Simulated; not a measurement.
# Structure of MgAu

MgAu, cubic, space group Pm3̄m (No. 221), a = 3.259 Å. The picture shows the structure after relaxing cell and atoms with PBEsol.

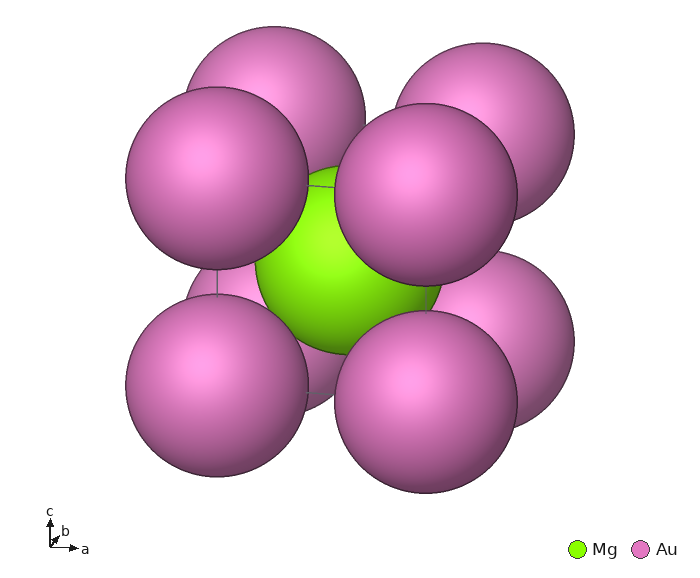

Balls are drawn so that nearest neighbours touch.

Around each Mg lie eight Au, at the corners of a regular cube, 2.82 Å away. Each Au has eight Mg neighbours, 2.82 Å away, at the corners of a regular cube.

The conventional cell holds 1 formula unit in 34.6 Å³, which makes a density of 10.62 g/cm³.

The run (cell relaxation, PBEsol, MgAu, 2 atoms, k-mesh 12×12×12, cutoff 420 eV) took 3.5 s on 4 threads of Arm Neoverse V1, shared host.
